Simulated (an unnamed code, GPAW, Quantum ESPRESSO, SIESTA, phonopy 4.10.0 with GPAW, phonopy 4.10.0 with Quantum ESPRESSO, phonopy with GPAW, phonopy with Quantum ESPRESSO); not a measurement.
# Fe (Iron-alpha): phonons from several programs

Wanted: supercells of Fe (Iron-alpha) of one size, with several sources of forces.

Program: Quantum ESPRESSO 7.5. Level of theory: DFT PBE, scalar-relativistic, plane waves, JTH PAW pseudopotentials, collinear spin (first level). Results are calculated unless marked as measured.

## 1. The starting structure

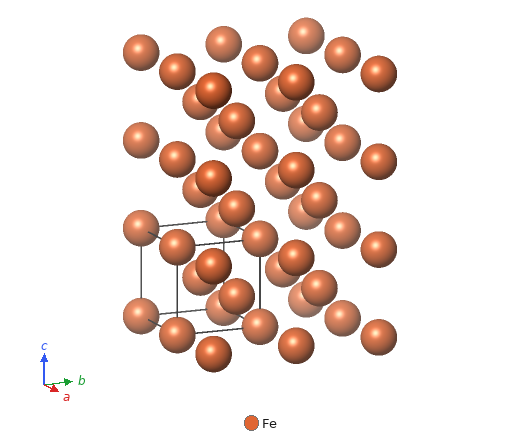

Start, viewed slightly off an axis; iron orange. 2×2×3 cells are drawn. This picture shows the conventional cell, with its axes. Some periodic images of atoms are drawn too.

## 2. A first look

A cheap run with smearing and empty bands tells whether the crystal has a gap and keeps its moments, which sets the smearing width and the k meshes later on.

This step: DFT PBE, scalar-relativistic, plane waves, PAW; PAW set soft_1 (unnamed code).

input.yaml

```yaml
crystal:
  lattice:
    - [-1.43325, 1.43325, 1.43325]
    - [1.43325, -1.43325, 1.43325]
    - [1.43325, 1.43325, -1.43325]
  atoms:
    - { symbol: Fe, position: [0.0, 0.0, 0.0], spin: 4.0 }
kpoints:
  mp_grid: { grid: [8, 8, 8] }
hamiltonian:
  xc: pbe
  pseudopotentials: { kind: paw, paw: { folder: soft_1 } }
scf:
  occupations: { method: gaussian, width: 0.1 }
output:
  forces: true
  stress: true
  eigenvalues: true
  populations: true
magnetization:
  spin_polarized: true
```

Run with:

```bash
$ dft run input.yaml --threads 4 --pin off --max-ram 9216MiB --backend cpu --events-out ev --progress --plain --runs-dir out
```

Numbers of over 12 decimals in the logs are rounded to 6 here.

Log:

```text
Engine: dft, aarch64-unknown-linux-gnu
Pseudopotentials: kind: paw
Pseudopotential: Fe, paw, valence charge 16, recommended cutoff 420 eV (normal), soft_1/Fe.paw
Functional definition: PBE
  parameter kappa = 0.804
  parameter beta = 0.066725
  exchange = pbe_x(kappa = kappa, mu = beta*pi^2/3)
  correlation = pbe_c(beta = beta)
Crystal: 1 atoms, lattice volume = 11.777 Å³
Basis set: ecut = 420 eV, 225 PW (Γ), exchange–correlation on 36×36×36 points (8 copies of the dense FFT grid, shifted against one another)
Bands: 14, of which v1, the nominal top of the filled ones, is band 8 counted from 1 (7 counted from 0)
Symmetry: 48 space group operations
Space group: Im-3m (ITA 229), of the structure as read, at distance tolerance 2.3e-5 Å
Magnetic group: BNS 229.140 (UNI 1642), of the structure as read, at distance tolerance 2.3e-5 Å
k-points: 29 of 512
[...]
--- Forces (eV/Å), atoms counted from 1 ---
  atom   1  Fe    -0.00000000     0.00000000     0.00000000
  max |Σ_I F_I| component: 7.60e-32 eV/Å
--- Stress (GPa, compression-positive) ---
       -3.760254      -0.000000       0.000000
       -0.000000      -3.760254       0.000000
        0.000000      -0.000000      -3.760254
  P = ⅓ Tr σ = -3.7603 GPa (-37.603 kbar)
--- Band table (eV; the first three rows and the last of 58) ---
  k-point 0 ↑: bands = [... 4 lower, 9.3000, 15.3240, 15.3240, 15.3240, 16.5339, 16.5339, 41.6842, 41.6842, ... 2 higher]
  k-point 1 ↑: bands = [... 4 lower, 9.9199, 15.1641, 15.2977, 15.6484, 16.4010, 16.5482, 38.5053, 40.7088, ... 2 higher]
  k-point 2 ↑: bands = [... 4 lower, 11.5177, 14.7921, 15.2036, 16.3669, 16.4936, 16.5987, 32.9106, 38.1640, ... 2 higher]
  k-point 28 ↓: bands = [... 4 lower, 14.8230, 14.8230, 20.0713, 20.0713, 20.0713, 27.4654, 27.4654, 27.4654, ... 2 higher]
--- Löwdin populations: 1 site ---
  site symbol       q [e]    m [muB]
     0     Fe     15.7696     2.4338
  spilling = 0.014401 (of n_electrons = 16.000000)
[key lines of the parts left out:]
SCF converged after 10 iterations
Magnetization: 2.3504 μB (9.1752 up, 6.8248 down)
Free energy (F): -4480.470792 eV
Fermi energy:    17.606181 eV
```

It took 3.4 s on 4 threads of Arm Neoverse V2, shared host; peak memory 0.23 GiB; 1.7 s of CPU time.

Numbers from this step:

| Quantity | Value |
| --- | --- |
| site moments | 2.408 μB |
| pressure | -3.760 GPa |
| volume per atom | 11.78 Å³ |
| gap on the k-mesh | 0 eV |

No gap opens on this mesh, so smearing is kept; the start stands at -3.8 GPa.

## 3. The level's own cell, Quantum ESPRESSO PBE

A level has its own equilibrium cell, which is sought here; levels that aren't relaxed below take the first one's cell. Plane waves with collinear spin potentials: the basis doesn't move with the atoms and converges with the cutoff.

This step: DFT PBE, scalar-relativistic, plane waves, JTH PAW pseudopotentials, collinear spin (Quantum ESPRESSO 7.5).

relax.py

```python
import os
import numpy as np
from ase.io import read, write
from ase.calculators.espresso import Espresso, EspressoProfile
from ase.constraints import FixSymmetry
from ase.optimize import BFGS
from ase.filters import FrechetCellFilter

moments = [2.92]
def calculator(label):
    return Espresso(profile=EspressoProfile(command='mpirun -n 4 pw.x -nk 4', pseudo_dir=os.path.abspath('pseudo')), directory=label,
                    pseudopotentials={'Fe': 'Fe.upf'}, kpts=(20, 20, 20),
                    input_data=dict(ecutwfc=68.0, ecutrho=340.0, occupations='smearing', smearing='fd', degauss=0.00735, conv_thr=1e-10,
                                    mixing_beta=0.4, electron_maxstep=200, tprnfor=True, tstress=True))

atoms = read('POSCAR')
atoms.set_initial_magnetic_moments(moments)
atoms.set_constraint(FixSymmetry(atoms, symprec=1e-3))
atoms.calc = calculator('relax')
opt = BFGS(FrechetCellFilter(atoms), trajectory='relax.traj')
if not opt.run(fmax=0.002, steps=80):
    raise RuntimeError('relaxation not converged')
print('cell', atoms.cell.cellpar().round(4), 'volume per atom', round(atoms.get_volume() / len(atoms), 4))
```

POSCAR

```
Fe
 1.0000000000000000
    -1.4332499999999999    1.4332499999999999    1.4332499999999999
     1.4332499999999999   -1.4332499999999999    1.4332499999999999
     1.4332499999999999    1.4332499999999999   -1.4332499999999999
 Fe 
   1
Direct
 -0.0000000000000000  0.0000000000000000  0.0000000000000000
```

Run with:

```bash
$ python relax.py
```

Log:

```text
[clock times left out]
Step          Energy          fmax
BFGS:    0    -4480.028918        0.348382
BFGS:    1    -4480.032329        0.162070
BFGS:    2    -4480.032889        0.013218
BFGS:    3    -4480.032929        0.001305
cell [  2.4603   2.4603   2.4603 109.4712 109.4712 109.4712] volume per atom 11.4637
```

Step by step:

| step | energy less that of the first step (eV) | volume (Å³) |
| --- | --- | --- |
| 1 | 0.0000 | 11.78 |
| 2 | -0.0034 | 11.60 |
| 3 | -0.0040 | 11.45 |
| 4 | -0.0040 | 11.46 |

| conventional cell, symmetrised | before | after | change |
| --- | --- | --- | --- |
| a (Å) | 2.866 | 2.841 | -0.9 % |
| b (Å) | 2.866 | 2.841 | -0.9 % |
| c (Å) | 2.866 | 2.841 | -0.9 % |
| volume (Å³/atom) | 11.78 | 11.46 | -2.7 % |

Final coordinates:

```
CELL_PARAMETERS angstrom
-1.42044 1.42044 1.42044
1.42044 -1.42044 1.42044
1.42044 1.42044 -1.42044
ATOMIC_POSITIONS crystal
Fe 0.00000 0.00000 0.00000
```

Worked out from the results:

| Property | Result |
| --- | --- |
| volume per atom | 11.46 Å³ |
| site moments | 2.235 μB |

The cutoff is raised for this step, since the stress converges more slowly than the forces and a low one would shrink the cell.

## 4. Forces on displaced supercells, Quantum ESPRESSO PBE (own cell)

Moving one atom of a 2×2×2 supercell by 0.02 Å and reading all forces gives a row of force constants; symmetry keeps the number of cells small.

forces.py

```python
import os
import numpy as np
from ase.io import read, write
from ase.calculators.espresso import Espresso, EspressoProfile
from glob import glob

moments = [2.92]
def calculator(label):
    return Espresso(profile=EspressoProfile(command='mpirun -n 4 pw.x -nk 4', pseudo_dir=os.path.abspath('pseudo')), directory=label,
                    pseudopotentials={'Fe': 'Fe.upf'}, kpts=(8, 8, 8),
                    input_data=dict(ecutwfc=50.0, ecutrho=250.0, occupations='smearing', smearing='fd', degauss=0.00735, conv_thr=1e-10,
                                    mixing_beta=0.4, electron_maxstep=200, tprnfor=True, tstress=False))

forces = []
for name in sorted(glob('POSCAR-*')):
    atoms = read(name, format='vasp')
    atoms.set_initial_magnetic_moments(np.repeat(moments, 8))
    atoms.calc = calculator(name.replace('POSCAR', 'disp'))
    forces.append(atoms.get_forces())
    print(name, 'energy', round(atoms.get_potential_energy(), 6), 'eV  largest force', round(float(abs(forces[-1]).max()), 5), 'eV/A', flush=True)
np.save('forces.npy', np.array(forces))
```

POSCAR

```
Fe
 1.0000000000000000
    -1.4204374000000000    1.4204374000000000    1.4204373999999997
     1.4204374000000000   -1.4204374000000002    1.4204374000000002
     1.4204374000000000    1.4204374000000002   -1.4204374000000002
 Fe 
   1
Direct
 -0.0000000000000000  0.0000000000000000  0.0000000000000000
```

displace.py

```python
import phonopy
from phonopy.interface.calculator import read_crystal_structure, write_supercells_with_displacements

cell, info = read_crystal_structure('POSCAR', interface_mode='vasp')
cell.magnetic_moments = [2.92]
ph = phonopy.Phonopy(cell, supercell_matrix=[2, 2, 2], primitive_matrix='P')
ph.generate_displacements(distance=0.02)
write_supercells_with_displacements('vasp', ph.supercell, ph.supercells_with_displacements)
ph.save('phonopy_disp.yaml')
print(len(ph.supercells_with_displacements), 'displaced supercells of', len(ph.supercell), 'atoms')
```

Run with:

```bash
$ python displace.py
$ python forces.py
```

Log:

```text
POSCAR-001 energy -35840.151963 eV  largest force 0.13057 eV/A
```

Hardware: 4 MPI ranks.

The largest force component is 0.13 eV/Å. The forces are taken at 50 Ry, well under the cutoff of the relaxation, so they carry a larger basis error.

## 5. Force constants by phonopy, Quantum ESPRESSO PBE (own cell)

Forces over shifts give the constants, symmetry fills in the rest, and the drift of the forces is removed so that the acoustic modes vanish at Γ. Only wavevectors that fit the supercell are exact.

phonons.py

```python
import numpy as np
import phonopy

ph = phonopy.load('phonopy_disp.yaml', produce_fc=False, is_nac=False)
f = np.load('forces.npy')
ph.forces = f - f.mean(axis=1, keepdims=True)
ph.produce_force_constants()
ph.symmetrize_force_constants()
ph.run_mesh([2, 2, 2], is_gamma_center=True)
for q, w, x in zip(ph.mesh.qpoints, ph.mesh.weights, ph.mesh.frequencies):
    print('q', np.round(q, 4), 'weight', w, 'THz', np.round(x, 3))
ph.run_mesh([15, 15, 15], is_gamma_center=True)
ph.run_thermal_properties(temperatures=[100, 300], cutoff_frequency=0.05)
for t, F, S, C in zip(*ph.thermal_properties.thermal_properties):
    print(f'T {t:.0f} K  F {F:.3f} kJ/mol  S {S:.3f} J/K/mol  Cv {C:.3f} J/K/mol')
```

Run with:

```bash
$ python phonons.py
```

Log:

```text
q [0. 0. 0.] weight 1 THz [-0. -0.  0.]
q [-0.5  0.   0. ] weight 6 THz [5.114 6.476 9.504]
q [-0.5 -0.5  0.5] weight 1 THz [8.891 8.891 8.891]
T 100 K  F 3.940 kJ/mol  S 5.227 J/K/mol  Cv 11.242 J/K/mol
T 300 K  F 0.767 kJ/mol  S 24.949 J/K/mol  Cv 22.491 J/K/mol
```

Numbers from this step:

| Item | Value |
| --- | --- |
| share of modes beyond 3i cm⁻¹ on the dense interpolated mesh | 0 |
| lowest frequency on the path | 0 cm⁻¹ |
| lowest mode on the q mesh (acoustic ones at the zone centre apart) | 170.6 cm⁻¹ |

Frequencies (cm⁻¹) at each irreducible wavevector; negative means imaginary. Frequencies by wavevector:

| q (fractions) | star | mode 1 | mode 2 | mode 3 |
| --- | --- | --- | --- | --- |
| 0 0 0 | 1 | 0 | 0 | 0 |
| -0.5 0 0 | 6 | 170.6 | 216 | 317 |
| -0.5 -0.5 0.5 | 1 | 296.6 | 296.6 | 296.6 |

Phonopy, no LO-TO term. The phonon branches at the labelled points (cm⁻¹):

| point | branch 1 | branch 2 | branch 3 |
| --- | --- | --- | --- |
| Γ | 0 | 0 | 0 |
| H | 297 | 297 | 297 |
| N | 171 | 216 | 317 |
| Γ | 0 | 0 | 0 |
| P | 257 | 257 | 257 |
| H | 297 | 297 | 297 |
| jump to P | 257 | 257 | 257 |
| N | 171 | 216 | 317 |

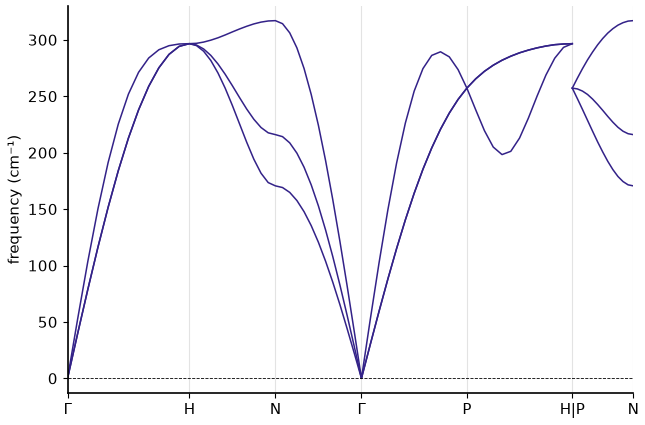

Phonon branches along the path.

The lowest mode on the 2×2×2 mesh, acoustic ones at Γ apart, lies at 171 cm⁻¹.

## 6. Relaxing the cell, GPAW PBE

A level has its own equilibrium cell, which is sought here; levels that aren't relaxed below take the first one's cell. Plane waves don't move with the atoms and converge with the cutoff; the PAW setups add fixed atomic parts.

This step: DFT PBE, scalar-relativistic, plane waves, GPAW PAW setups, collinear spin (GPAW 26.7.0).

relax.py

```python
import os
import numpy as np
from ase.io import read, write
from gpaw import GPAW, PW, FermiDirac
from ase.constraints import FixSymmetry
from ase.optimize import BFGS
from ase.filters import FrechetCellFilter

moments = [2.92]
def calculator(label):
    return GPAW(mode=PW(650), xc='PBE', kpts={'size': (20, 20, 20), 'gamma': True}, occupations=FermiDirac(0.1),
                convergence={'forces': 1e-4, 'density': 1e-7}, maxiter=200, txt=label + '.txt')

atoms = read('POSCAR')
atoms.set_initial_magnetic_moments(moments)
atoms.set_constraint(FixSymmetry(atoms, symprec=1e-3))
atoms.calc = calculator('relax')
opt = BFGS(FrechetCellFilter(atoms), trajectory='relax.traj')
if not opt.run(fmax=0.002, steps=80):
    raise RuntimeError('relaxation not converged')
print('cell', atoms.cell.cellpar().round(4), 'volume per atom', round(atoms.get_volume() / len(atoms), 4))
```

POSCAR is that of step 4.

Run with:

```bash
$ mpirun -n 4 gpaw python relax.py
```

Log:

```text
[clock times left out]
Step          Energy          fmax
BFGS:    0       -9.046446        0.013191
BFGS:    1       -9.046410        0.005405
BFGS:    2       -9.046394        0.000064
cell [  2.4595   2.4595   2.4595 109.4712 109.4712 109.4712] volume per atom 11.4528
cell [  2.4595   2.4595   2.4595 109.4712 109.4712 109.4712] volume per atom 11.4528
cell [  2.4595   2.4595   2.4595 109.4712 109.4712 109.4712] volume per atom 11.4528
cell [  2.4595   2.4595   2.4595 109.4712 109.4712 109.4712] volume per atom 11.4528
```

Hardware: 4 MPI ranks.

Little changed from the start: no atom moved by 0.005 Å and no cell edge by 0.1 %.

Worked out from the results:

```
volume per atom : 11.45 Å³
site moments    : 2.214 μB
```

Its volume is 0.1 % below that of the first level. The cutoff is raised for this step, since the stress converges more slowly than the forces and a low one would shrink the cell.

## 7. Displaced cells, GPAW PBE (own cell)

forces.py

```python
import os
import numpy as np
from ase.io import read, write
from gpaw import GPAW, PW, FermiDirac
from glob import glob
from ase.parallel import parprint, world

moments = [2.92]
def calculator(label):
    return GPAW(mode=PW(600), xc='PBE', kpts={'size': (8, 8, 8), 'gamma': True}, occupations=FermiDirac(0.1),
                convergence={'forces': 1e-4, 'density': 1e-7}, maxiter=200, txt=label + '.txt')

forces = []
for name in sorted(glob('POSCAR-*')):
    atoms = read(name, format='vasp')
    atoms.set_initial_magnetic_moments(np.repeat(moments, 8))
    atoms.calc = calculator(name.replace('POSCAR', 'disp'))
    forces.append(atoms.get_forces())
    parprint(name, 'energy', round(atoms.get_potential_energy(), 6), 'eV  largest force', round(float(abs(forces[-1]).max()), 5), 'eV/A', flush=True)
if world.rank == 0:
    np.save('forces.npy', np.array(forces))
```

POSCAR

```
Fe
 1.0000000000000000
    -1.4199840000000004    1.4199839999999992    1.4199839999999990
     1.4199839999999992   -1.4199840000000006    1.4199839999999995
     1.4199839999999990    1.4199839999999990   -1.4199840000000004
 Fe 
   1
Direct
 -0.0000000000000000  0.0000000000000000  0.0000000000000000
```

displace.py is that of step 4.

Run with:

```bash
$ python displace.py
$ mpirun -n 4 gpaw python forces.py
```

Log:

```text
POSCAR-001 energy -72.199027 eV  largest force 0.13264 eV/A
```

Numbers from this step:

```yaml
net_force_left_over_by_displaced_cell: 0 eV/Å
```

The largest force component is 0.13 eV/Å.

## 8. Force constants by phonopy, GPAW PBE (own cell)

phonons.py is that of step 5.

Run with:

```bash
$ python phonons.py
```

Log:

```text
q [0. 0. 0.] weight 1 THz [-0. -0.  0.]
q [-0.5  0.   0. ] weight 6 THz [5.324 6.509 9.535]
q [-0.5 -0.5  0.5] weight 1 THz [8.884 8.884 8.884]
T 100 K  F 3.983 kJ/mol  S 5.078 J/K/mol  Cv 11.085 J/K/mol
T 300 K  F 0.854 kJ/mol  S 24.697 J/K/mol  Cv 22.454 J/K/mol
```

Numbers from this step:

- lowest mode on the q mesh (acoustic ones at the zone centre apart): 177.6 cm⁻¹

Frequencies (cm⁻¹) at each irreducible wavevector; negative means imaginary. Frequencies by wavevector:

| q (fractions) | star | mode 1 | mode 2 | mode 3 |
| --- | --- | --- | --- | --- |
| 0 0 0 | 1 | 0 | 0 | 0 |
| -0.5 0 0 | 6 | 177.6 | 217.1 | 318.1 |
| -0.5 -0.5 0.5 | 1 | 296.3 | 296.3 | 296.3 |

Phonopy, no LO-TO term. Phonon branches along the path, in cm⁻¹:

| point | branch 1 | branch 2 | branch 3 |
| --- | --- | --- | --- |
| Γ | 0 | 0 | 0 |
| H | 296 | 296 | 296 |
| N | 178 | 217 | 318 |
| Γ | 0 | 0 | 0 |
| P | 261 | 261 | 261 |
| H | 296 | 296 | 296 |
| jump to P | 261 | 261 | 261 |
| N | 178 | 217 | 318 |

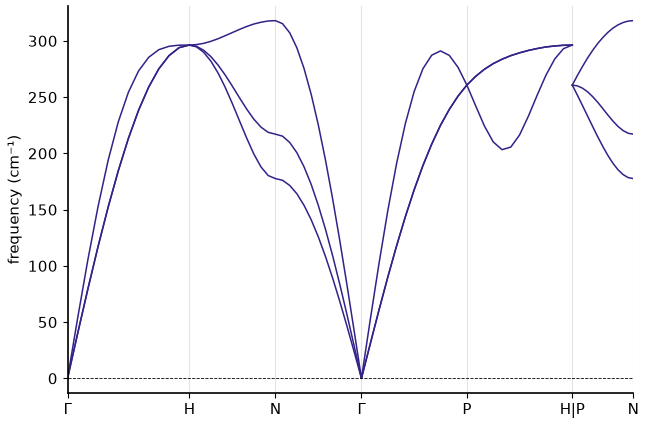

Phonon branches along the path.

The highest mode goes from 317.0 cm⁻¹ in the first level to 318.1 cm⁻¹, in a cell 0.1 % smaller.

[end of part 1 of 2]

[Host names and launcher messages were left out of these logs when they were recorded.]

[Logs are printed without paths, hosts, clocks, repeated set-up lines and the standing remarks that a program may print on its own settings, such as how far it seeks lower states.]

[Hosts, paths, dates, database ids (printed as entryN), source tags and the programs' standing remarks are cut or masked in the printed files.]
